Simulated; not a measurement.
# NaB+ (doublet): one geometry, many settings

Aim: run NaB+ (doublet) at one geometry under a spread of methods and options, and see what each costs and gives.

Program: an electronic-structure code, Gaussian basis. Level of theory: the settings change from run to run. These are calculated values, not measurements.

11 further runs of the same task are left out: 2 for a known fault of the program, 6 that didn't finish, 3 set aside as unsound or not needed.

### Step 1. What is computed

The geometry is a PBE0/def2-TZVP stationary point (not a proven minimum).

2 atoms, charge 1, spin multiplicity 2.

Atoms are counted from 1 here; the program's logs count them from 0.

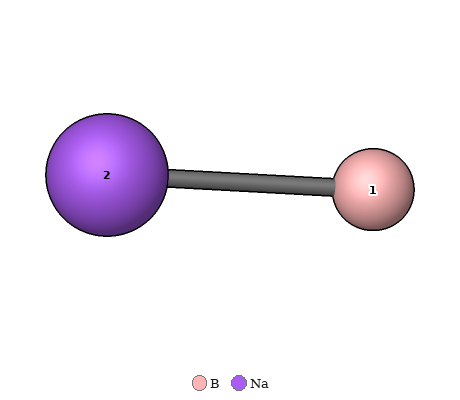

The geometry (boron pink, sodium purple); atoms are numbered from 1 in the order of the file.

### Step 2. MRCISD+Q(1,4)/6-31G*

Input file in.yaml:

```yaml
crystal:
  periodic: [false, false, false]
  atoms:
    - {symbol: B, position_ang: [0.000000, 0.000000, 0.000000]}
    - {symbol: Na, position_ang: [0.000000, 0.000000, 2.860400]}
basis:
  gaussian: {orbitals: "6-31G*", fitting: {mean_field: def2-universal-jkfit}}
total_charge: 1
magnetization: {spin_polarized: false, initial_magnetization: 1}
correlation: {method: fic_mrcisd_q, electrons: outside_noble_gas, active_space: {window: {electrons: 1, orbitals: 4}}}
```

Started as:

```bash
$ dft run in.yaml --threads 1 --pin off --events-out ev --progress --plain --max-ram 2393MiB
```

Standard output:

```text
Functional definition: HF
  name "HF"
  cite "Fock, Z. Phys. 61, 126 (1930) doi:10.1007/BF01340294"
  parent pbe
  exchange = exact_x
  correlation = 0
187 factors; integrals over basis functions are off by at most 2.7e-1 eV
mean field evaluation 1: about -5066.6330 eV, gradient 4.4e0 eV
mean field evaluation 2: about -5066.7973 eV, gradient 1.6e0 eV
mean field evaluation 4: about -5066.8394 eV, gradient 3.9e-1 eV
mean field evaluation 8: about -5061.2558 eV, gradient 1.1e1 eV
mean field evaluation 16: about -5066.2825 eV, gradient 3.0e-1 eV
mean field evaluation 32: about -5066.2825 eV, gradient 1.3e-1 eV
mean field -5066.84436524 eV, -186.2030959922 hartree, gradient 9.4e-7 eV, S^2 0.750000; 8 other end points of the search recorded, 0 dependent functions left out
reference -5066.84436524 eV, -186.2030959922 hartree; 8, 7 occupied and 26, 27 virtual orbitals, 187 factors
state -5066.84436524 eV, -186.2030959922 hartree
contracted CI cycle   1: correlation 0.00000000 eV, 0.0000000000 hartree, residual 7.69e0 eV
contracted CI cycle   2: correlation -1.46065343 eV, -0.0536780234 hartree, residual 2.04e0 eV
contracted CI cycle   3: correlation -1.59026943 eV, -0.0584413236 hartree, residual 6.76e-1 eV
contracted CI cycle   4: correlation -1.60192083 eV, -0.0588695046 hartree, residual 1.98e-1 eV
contracted CI cycle   5: correlation -1.60315567 eV, -0.0589148843 hartree, residual 7.57e-2 eV
contracted CI cycle   6: correlation -1.60339884 eV, -0.0589238207 hartree, residual 3.38e-2 eV
contracted CI cycle   7: correlation -1.60343813 eV, -0.0589252643 hartree, residual 1.28e-2 eV
contracted CI cycle   8: correlation -1.60344293 eV, -0.0589254409 hartree, residual 4.23e-3 eV
contracted CI cycle   9: correlation -1.60344344 eV, -0.0589254595 hartree, residual 1.50e-3 eV
contracted CI cycle  10: correlation -1.60344351 eV, -0.0589254620 hartree, residual 4.85e-4 eV
contracted CI cycle  11: correlation -1.60344351 eV, -0.0589254622 hartree, residual 1.57e-4 eV
state -5066.84436524 eV, -186.2030959922 hartree; corrected -5068.55748559 eV, -186.2660520039 hartree
WARN: 3 active orbitals are nearly empty or full. The corrections depend on them more than the energy does, and are more stable in an active space without them
Total energy: -5068.55748559 eV, -186.2660520039 hartree
```

Wall time 0.57 s (1 thread of Intel Xeon 6975P-C, shared host).

From the report: 2 determinants; active occupations 1.00, 0.00, 0.00, 0.00. The report marks this result as in doubt.

### Step 3. NEVPT4(SD)(7,4)/def2-mTZVP

Input file in.yaml:

```yaml
crystal:
  periodic: [false, false, false]
  atoms:
    - {symbol: B, position_ang: [0.000000, 0.000000, 0.000000]}
    - {symbol: Na, position_ang: [0.000000, 0.000000, 2.860400]}
basis:
  gaussian: {orbitals: def2-mTZVP}
total_charge: 1
magnetization: {spin_polarized: false, initial_magnetization: 1}
correlation: {method: fic_nevpt4_sd, electrons: valence, active_space: {window: {electrons: 7, orbitals: 4}}}
```

The command is unchanged.

Standard output:

```text
Functional definition: HF
  name "HF"
  cite "Fock, Z. Phys. 61, 126 (1930) doi:10.1007/BF01340294"
  parent pbe
  exchange = exact_x
  correlation = 0
333 factors; integrals over basis functions are off by at most 1.2e-4 eV
mean field evaluation 1: about -5066.9606 eV, gradient 5.3e0 eV
mean field evaluation 2: about -5066.9609 eV, gradient 5.3e0 eV
mean field evaluation 4: about -5067.1929 eV, gradient 7.2e-1 eV
mean field evaluation 8: about -5067.2077 eV, gradient 8.9e-4 eV
mean field evaluation 16: about -5066.6967 eV, gradient 7.5e-5 eV
mean field evaluation 32: about -5067.2071 eV, gradient 2.3e-1 eV
mean field -5067.20766663 eV, -186.2164470718 hartree, gradient 5.1e-6 eV, S^2 0.750000; 7 other end points of the search recorded, 0 dependent functions left out
reference -5067.20766663 eV, -186.2164470718 hartree; 8, 7 occupied and 25, 26 virtual orbitals, 333 factors
state -5067.20766663 eV, -186.2164470718 hartree
state -5067.20766663 eV, -186.2164470718 hartree; corrected -5070.59144299 eV, -186.3407985596 hartree
WARN: 3 active orbitals are nearly empty or full. The corrections depend on them more than the energy does, and are more stable in an active space without them
Total energy: -5070.59144299 eV, -186.3407985596 hartree
```

Run time: 0.48 s. Hardware: 1 thread of Intel Xeon 6975P-C, shared host.

From the report: 3 determinants; active occupations 2.00, 2.00, 2.00, 1.00. The report marks this result as in doubt.

### Step 4. CCSD(T)/6-31G

Input file in.yaml:

```yaml
crystal:
  periodic: [false, false, false]
  atoms:
    - {symbol: B, position_ang: [0.000000, 0.000000, 0.000000]}
    - {symbol: Na, position_ang: [0.000000, 0.000000, 2.860400]}
basis:
  gaussian: {orbitals: 6-31G}
total_charge: 1
magnetization: {spin_polarized: true, initial_magnetization: 1}
hamiltonian: {xc: {name: B3LYP}}
correlation: {method: ccsd_t, electrons: valence}
```

Launched as before.

Standard output:

```text
Functional definition: B3LYP
  name "B3LYP"
  cite "Stephens, Devlin, Chabalowski & Frisch, J. Phys. Chem. 98, 11623 (1994) doi:10.1021/j100096a001"
  cite "Becke, Phys. Rev. A 38, 3098 (1988) doi:10.1103/PhysRevA.38.3098"
  cite "Lee, Yang & Parr, Phys. Rev. B 37, 785 (1988) doi:10.1103/PhysRevB.37.785"
  cite "Vosko, Wilk & Nusair, Can. J. Phys. 58, 1200 (1980) doi:10.1139/p80-159"
  parameter a0 = 0.2
  parameter ax = 0.72
  parameter ac = 0.81
  exchange = (1 - a0 - ax)*slater_x + ax*b88_x + a0*exact_x
  correlation = (1 - ac)*vwn_rpa_c + ac*lyp_c
258 factors; integrals over basis functions are off by at most 1.3e-4 eV
mean field evaluation 1: about -5081.3493 eV, gradient 7.4e0 eV
mean field evaluation 2: about -5081.3479 eV, gradient 7.4e0 eV
mean field evaluation 4: about -5082.0163 eV, gradient 1.7e-1 eV
mean field evaluation 8: about -5082.0160 eV, gradient 2.1e-3 eV
mean field evaluation 16: about -5081.9674 eV, gradient 5.1e-1 eV
mean field -5082.01600659 eV, -186.7606435281 hartree, gradient 4.6e-6 eV, S^2 0.750775; 2 other end points of the search recorded, 0 dependent functions left out
2 core orbitals not correlated: weight in the atoms' cores, before any rotation towards them, 1.000 or more for the frozen orbitals, at most 0.000 for the correlated occupied ones
reference -5066.72893277 eV, -186.1988539269 hartree; 6, 5 occupied and 14, 15 virtual orbitals, 258 factors
second order -0.70856378 eV of doubles, -0.05859466 eV of singles
cycle   1  -1.03048310 eV  change   -2.6e-1 eV  update   6.0e-2
cycle   2  -1.25232412 eV  change   -2.2e-1 eV  update   3.0e-2
cycle   3  -1.26206864 eV  change   -9.7e-3 eV  update   6.9e-3
cycle   4  -1.26726693 eV  change   -5.2e-3 eV  update   3.3e-3
cycle   5  -1.26910396 eV  change   -1.8e-3 eV  update   1.5e-3
cycle   6  -1.26865071 eV  change    4.5e-4 eV  update   3.7e-4
cycle   7  -1.26869111 eV  change   -4.0e-5 eV  update   1.5e-4
cycle   8  -1.26881274 eV  change   -1.2e-4 eV  update   5.1e-5
cycle   9  -1.26877257 eV  change    4.0e-5 eV  update   1.8e-5
cycle  10  -1.26877394 eV  change   -1.4e-6 eV  update   5.4e-6
perturbative correction -0.01231436 eV, -0.0004525443 hartree
Total energy: -5068.01002107 eV, -186.2459330536 hartree
```

Wall time 0.69 s (1 thread of Intel Xeon 6975P-C, shared host).

From the report: ⟨S²⟩ of the determinant 0.751 (pure doublet: 0.75); correlation -1.2811 eV; T1 0.011; largest double amplitude 0.08. The orbitals are Kohn-Sham ones, so correlation energy and T1 don't compare with those on Hartree-Fock orbitals.

### Step 5. CCSD(T)/cc-pVDZ

Input file in.yaml:

```yaml
crystal:
  periodic: [false, false, false]
  atoms:
    - {symbol: B, position_ang: [0.000000, 0.000000, 0.000000]}
    - {symbol: Na, position_ang: [0.000000, 0.000000, 2.860400]}
basis:
  gaussian: {orbitals: cc-pVDZ}
total_charge: 1
magnetization: {spin_polarized: false, initial_magnetization: 1}
hamiltonian: {xc: {name: B3LYP}}
correlation: {method: ccsd_t, electrons: outside_noble_gas}
```

Same command.

Standard output:

```text
Functional definition: B3LYP
  name "B3LYP"
  cite "Stephens, Devlin, Chabalowski & Frisch, J. Phys. Chem. 98, 11623 (1994) doi:10.1021/j100096a001"
  cite "Becke, Phys. Rev. A 38, 3098 (1988) doi:10.1103/PhysRevA.38.3098"
  cite "Lee, Yang & Parr, Phys. Rev. B 37, 785 (1988) doi:10.1103/PhysRevB.37.785"
  cite "Vosko, Wilk & Nusair, Can. J. Phys. 58, 1200 (1980) doi:10.1139/p80-159"
  parameter a0 = 0.2
  parameter ax = 0.72
  parameter ac = 0.81
  exchange = (1 - a0 - ax)*slater_x + ax*b88_x + a0*exact_x
  correlation = (1 - ac)*vwn_rpa_c + ac*lyp_c
300 factors; integrals over basis functions are off by at most 2.9e-4 eV
mean field evaluation 1: about -5081.6719 eV, gradient 9.8e0 eV
mean field evaluation 2: about -5081.6720 eV, gradient 9.8e0 eV
mean field evaluation 4: about -5082.3611 eV, gradient 1.1e0 eV
mean field evaluation 8: about -5082.3745 eV, gradient 1.5e-2 eV
mean field evaluation 16: about -5082.3745 eV, gradient 3.5e-6 eV
mean field -5082.37454911 eV, -186.7738197226 hartree, gradient 3.6e-6 eV, S^2 0.750000; 2 other end points of the search recorded, 0 dependent functions left out
mean field evaluation 32: about -5067.2838 eV, gradient 5.3e-1 eV
mean field evaluation 64: about -5066.8130 eV, gradient 1.5e-1 eV
6 core orbitals not correlated: weight in the atoms' cores, before any rotation towards them, 1.000 or more for the frozen orbitals, at most 0.000 for the correlated occupied ones
reference -5067.12181457 eV, -186.2132920668 hartree; 2, 1 occupied and 24, 25 virtual orbitals, 300 factors
second order -1.02117375 eV of doubles, -0.08112634 eV of singles
cycle   1  -1.45275521 eV  change   -3.5e-1 eV  update   6.1e-2
cycle   2  -1.66638119 eV  change   -2.1e-1 eV  update   2.9e-2
cycle   3  -1.68235189 eV  change   -1.6e-2 eV  update   7.5e-3
cycle   4  -1.68677440 eV  change   -4.4e-3 eV  update   2.4e-3
cycle   5  -1.68777032 eV  change   -1.0e-3 eV  update   1.3e-3
cycle   6  -1.68703798 eV  change    7.3e-4 eV  update   5.4e-4
cycle   7  -1.68743488 eV  change   -4.0e-4 eV  update   1.7e-4
cycle   8  -1.68752727 eV  change   -9.2e-5 eV  update   5.9e-5
cycle   9  -1.68743902 eV  change    8.8e-5 eV  update   2.2e-5
cycle  10  -1.68746875 eV  change   -3.0e-5 eV  update   7.5e-6
cycle  11  -1.68746767 eV  change    1.1e-6 eV  update   2.0e-6
perturbative correction -0.02500374 eV, -0.0009188703 hartree
Total energy: -5068.83428597 eV, -186.2762242302 hartree
```

It took 0.99 s on 1 thread of Intel Xeon 6975P-C, shared host.

From the report: correlation -1.7125 eV; T1 0.031; largest double amplitude 0.09. The orbitals are Kohn-Sham ones, so correlation energy and T1 don't compare with those on Hartree-Fock orbitals.

### Step 6. MP2 on ROHF/def2-SVP

Input file in.yaml:

```yaml
crystal:
  periodic: [false, false, false]
  atoms:
    - {symbol: B, position_ang: [0.000000, 0.000000, 0.000000]}
    - {symbol: Na, position_ang: [0.000000, 0.000000, 2.860400]}
basis:
  gaussian: {orbitals: def2-SVP}
total_charge: 1
magnetization: {spin_polarized: false, initial_magnetization: 1}
correlation: {method: mp2, electrons: outside_noble_gas}
```

Same command.

Standard output:

```text
Functional definition: HF
  name "HF"
  cite "Fock, Z. Phys. 61, 126 (1930) doi:10.1007/BF01340294"
  parent pbe
  exchange = exact_x
  correlation = 0
279 factors; integrals over basis functions are off by at most 4.1e-4 eV
mean field evaluation 1: about -5064.6170 eV, gradient 4.0e0 eV
mean field evaluation 2: about -5064.6202 eV, gradient 4.0e0 eV
mean field evaluation 4: about -5064.8247 eV, gradient 7.0e-1 eV
mean field evaluation 8: about -5064.8418 eV, gradient 7.3e-4 eV
mean field evaluation 16: about -5064.3432 eV, gradient 2.5e-5 eV
mean field evaluation 32: about -5064.8008 eV, gradient 5.4e-1 eV
mean field -5064.84177614 eV, -186.1295022002 hartree, gradient 4.7e-6 eV, S^2 0.750000; 7 other end points of the search recorded, 0 dependent functions left out
mean field evaluation 64: about -5063.4351 eV, gradient 6.2e0 eV
6 core orbitals not correlated: weight in the atoms' cores, before any rotation towards them, 1.000 or more for the frozen orbitals, at most 0.000 for the correlated occupied ones
reference -5064.84177614 eV, -186.1295022002 hartree; 2, 1 occupied and 21, 22 virtual orbitals, 279 factors
second order -0.98107299 eV of doubles, -0.05031119 eV of singles
Total energy: -5065.87316033 eV, -186.1674048698 hartree
```

Wall time 0.21 s (1 thread of Intel Xeon 6975P-C, shared host).

### Step 7. CCSDT(Q)/B on UHF/cc-pVDZ

Input file in.yaml:

```yaml
crystal:
  periodic: [false, false, false]
  atoms:
    - {symbol: B, position_ang: [0.000000, 0.000000, 0.000000]}
    - {symbol: Na, position_ang: [0.000000, 0.000000, 2.860400]}
basis:
  gaussian: {orbitals: cc-pVDZ}
total_charge: 1
magnetization: {spin_polarized: true, initial_magnetization: 1}
hamiltonian: {pseudopotentials: {relativity: scalar}}
correlation: {method: ccsdt_q_b, electrons: outside_noble_gas}
scf: {lower_state_search: off}
```

The command is unchanged.

Standard output:

```text
Functional definition: HF
  name "HF"
  cite "Fock, Z. Phys. 61, 126 (1930) doi:10.1007/BF01340294"
  parent pbe
  exchange = exact_x
  correlation = 0
these checks for a lower state are left out or cut short: stability, starts, cluster_reference, orbital_swaps, neighbouring_geometries, increment
569 factors; integrals over basis functions are off by at most 2.2e-7 eV
mean field evaluation 1: about -5072.4185 eV, gradient 4.3e0 eV
mean field evaluation 2: about -5072.4222 eV, gradient 4.3e0 eV
mean field evaluation 4: about -5072.6857 eV, gradient 5.3e-1 eV
mean field evaluation 8: about -5072.6966 eV, gradient 2.8e-3 eV
mean field -5072.69656668 eV, -186.4181604284 hartree, gradient 4.3e-6 eV, S^2 0.758271; 0 other end points of the search recorded, 0 dependent functions left out
6 core orbitals not correlated: weight in the atoms' cores, before any rotation towards them, 1.000 or more for the frozen orbitals, at most 0.000 for the correlated occupied ones
reference -5072.69656668 eV, -186.4181604284 hartree; 2, 1 occupied and 24, 25 virtual orbitals, 569 factors
second order -0.97357069 eV of doubles, -0.00000000 eV of singles
cycle   1  -1.30769194 eV  change   -3.3e-1 eV  update   6.2e-2
cycle   2  -1.56667264 eV  change   -2.6e-1 eV  update   3.2e-2
cycle   3  -1.58794798 eV  change   -2.1e-2 eV  update   8.6e-3
cycle   4  -1.59370447 eV  change   -5.8e-3 eV  update   3.3e-3
cycle   5  -1.59290819 eV  change    8.0e-4 eV  update   1.6e-3
cycle   6  -1.59210659 eV  change    8.0e-4 eV  update   6.5e-4
cycle   7  -1.59284707 eV  change   -7.4e-4 eV  update   2.3e-4
cycle   8  -1.59300129 eV  change   -1.5e-4 eV  update   9.0e-5
cycle   9  -1.59286421 eV  change    1.4e-4 eV  update   3.3e-5
cycle  10  -1.59287923 eV  change   -1.5e-5 eV  update   1.4e-5
cycle  11  -1.59287595 eV  change    3.3e-6 eV  update   6.1e-6
cycle  12  -1.59288015 eV  change   -4.2e-6 eV  update   2.9e-6
cycle  13  -1.59287984 eV  change    3.1e-7 eV  update   1.3e-6
cycle  14  -1.59287946 eV  change    3.8e-7 eV  update   9.8e-7
cycle  15  -1.59287954 eV  change   -8.1e-8 eV  update   5.7e-7
cycle  16  -1.59287958 eV  change   -3.8e-8 eV  update   2.1e-7
perturbative correction 0.00000000 eV, 0.0000000000 hartree
Total energy: -5074.28944626 eV, -186.4766976732 hartree
Relativity: scalar
Checks for a lower state left out: stability, starts, cluster_reference, orbital_swaps, neighbouring_geometries, increment
```

Wall time 0.9 s (1 thread of Intel Xeon 6975P-C, shared host).

From the report: ⟨S²⟩ of the determinant 0.758 (pure doublet: 0.75); correlation -1.5929 eV; T1 0.019; largest double amplitude 0.09.

### Step 8. BCCD(T)/aug-cc-pVDZ

Input file in.yaml:

```yaml
crystal:
  periodic: [false, false, false]
  atoms:
    - {symbol: B, position_ang: [0.000000, 0.000000, 0.000000]}
    - {symbol: Na, position_ang: [0.000000, 0.000000, 2.860400]}
basis:
  gaussian: {orbitals: aug-cc-pVDZ}
total_charge: 1
magnetization: {spin_polarized: false, initial_magnetization: 1}
hamiltonian: {xc: {name: PBE}}
correlation: {method: bccd_t, electrons: outside_noble_gas, diis_vectors: 12}
scf: {lower_state_search: full}
```

Same command.

Standard output:

```text
Functional definition: PBE
  name "PBE"
  cite "Perdew, Burke & Ernzerhof, Phys. Rev. Lett. 77, 3865 (1996) doi:10.1103/PhysRevLett.77.3865"
  parent pbe
  parameter kappa = 0.804
  parameter beta = 0.06672455060314922
  exchange = pbe_x(kappa = kappa, mu = beta*pi^2/3)
  correlation = pbe_c(beta = beta)
483 factors; integrals over basis functions are off by at most 6.2e-4 eV
mean field evaluation 1: about -5076.3256 eV, gradient 1.2e1 eV
mean field evaluation 2: about -5076.3244 eV, gradient 1.2e1 eV
mean field evaluation 4: about -5077.4089 eV, gradient 2.1e0 eV
mean field evaluation 8: about -5077.4609 eV, gradient 1.9e-2 eV
mean field evaluation 16: about -5077.4609 eV, gradient 1.3e-6 eV
mean field evaluation 32: about -5077.4568 eV, gradient 1.3e-1 eV
mean field evaluation 64: about -5077.4613 eV, gradient 1.5e-1 eV
mean field evaluation 96: about -5077.4570 eV, gradient 5.3e-1 eV
mean field -5077.46088594 eV, -186.5932459319 hartree, gradient 9.5e-7 eV, S^2 0.750000; 10 other end points of the search recorded, 0 dependent functions left out
mean field evaluation 128: about -5065.7646 eV, gradient 6.3e0 eV
6 core orbitals not correlated: weight in the atoms' cores, before any rotation towards them, 1.000 or more for the frozen orbitals, at most 0.000 for the correlated occupied ones
reference -5067.08917466 eV, -186.2120925722 hartree; 2, 1 occupied and 42, 43 virtual orbitals, 483 factors
second order -1.04580733 eV of doubles, -0.09646369 eV of singles
cycle   1  -1.50784411 eV  change   -3.6e-1 eV  update   6.3e-2
cycle   2  -1.71728027 eV  change   -2.1e-1 eV  update   2.9e-2
cycle   3  -1.73455708 eV  change   -1.7e-2 eV  update   7.5e-3
cycle   4  -1.73897522 eV  change   -4.4e-3 eV  update   2.5e-3
cycle   5  -1.74004046 eV  change   -1.1e-3 eV  update   1.3e-3
cycle   6  -1.73941425 eV  change    6.3e-4 eV  update   5.7e-4
cycle   7  -1.73977438 eV  change   -3.6e-4 eV  update   1.9e-4
cycle   8  -1.73988576 eV  change   -1.1e-4 eV  update   6.5e-5
cycle   9  -1.73982265 eV  change    6.3e-5 eV  update   2.6e-5
cycle  10  -1.73984650 eV  change   -2.4e-5 eV  update   9.9e-6
cycle  11  -1.73985968 eV  change   -1.3e-5 eV  update   2.9e-6
cycle  12  -1.73985600 eV  change    3.7e-6 eV  update   1.1e-6
cycle  13  -1.73985602 eV  change   -1.6e-8 eV  update   3.5e-7
perturbative correction -0.02486590 eV, -0.0009138051 hartree
Total energy: -5068.85389658 eV, -186.2769449067 hartree
```

Run time: 3.8 s. Hardware: 1 thread of Intel Xeon 6975P-C, shared host.

From the report: correlation -1.7647 eV; largest double amplitude 0.08.

[end of part 1 of 2]
